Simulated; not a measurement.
# Charge states of Br_C in SiC

Br on a C site (Br_C) in SiC (P6₃mc), in a supercell of 108 atoms. The energies are r²SCAN results of an electronic-structure code. Formation energies are given with chemical potentials of the pure elements. For C that is the C-rich limit. Other conditions shift all charge states alike, by an amount that depends on the compounds of Br too. The solid line is the lowest formation energy, dotted lines continue each charge state, and the slope is the charge.

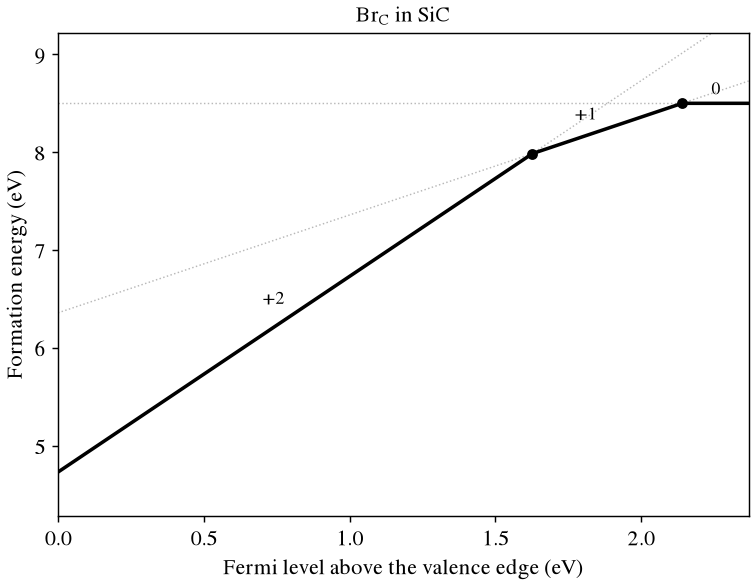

From the valence edge to the conduction edge the lowest charge state goes +2 → +1 → 0. The transition levels are ε(+2/+1) = 1.63 eV and ε(+1/0) = 2.14 eV, counted from the valence edge.

```
charge state  formation energy at the valence edge (eV)  at the conduction edge (eV)
          +2                                       4.73                         9.47
          +1                                       6.36                         8.73
           0                                       8.50                         8.50
```

Charge states from +2 to −1 were run. In charge state −1 carriers would sit in a band of the host, so it is left out. The corrections for finite cell size reach 0.94 eV. The gap is 2.37 eV in r²SCAN, as a rule still less than the measured one. Br is taken from the pure element. If one of its compounds is more stable under these conditions, the defect costs more, by the same amount in every charge state.

Unless a measurement is named, the values are calculated.

Wall times in the study that this comes from, which may hold more runs than are used here, all on 8 threads of Arm Neoverse V1, shared host:

| run | level | formula | atoms | charge | k-mesh | cutoff | runs | wall time |
| --- | --- | --- | --- | --- | --- | --- | --- | --- |
| relaxation of atoms | r2SCAN | Si54C53Br | 108 | -1 to +1 | 1×1×1 | 500 eV | 2 | 2.8 to 4.1 min each |
| relaxation of atoms | r2SCAN, spin-polarised | Si54C53Br | 108 | -1 to +2 | 1×1×1 | 500 eV | 4 | 7.2 to 14 min each |
| relaxation of atoms and bands | r2SCAN | SiC | 12 | 0 | 3×3×1 | 500 eV | 1 | 39 s |
| SCF, from a saved state | r2SCAN | Si54C53Br | 108 | -1 to +1 | 2×2×2 | 500 eV | 2 | 2 to 2.4 min each |
| SCF, from a saved state | r2SCAN, spin-polarised | Si54C53Br | 108 | 0 | 2×2×2 | 500 eV | 5 | 4.8 to 6.2 min each |
| SCF and fields at the nuclei, from a saved state | r2SCAN, spin-polarised | Si54C53Br | 108 | -1 to +2 | 2×2×2 | 500 eV | 4 | 4.7 to 5.7 min each |
| SCF and bands | r2SCAN | SiC | 12 | 0 | 6×6×2 | 500 eV | 1 | 37 s |
| place-levels (post-processing) | r2SCAN | Si54C53Br | 108 | 0 | – | – | 1 | 1 s |

Each time is that of one step. Some steps read the files of earlier runs, which need not all be listed here.
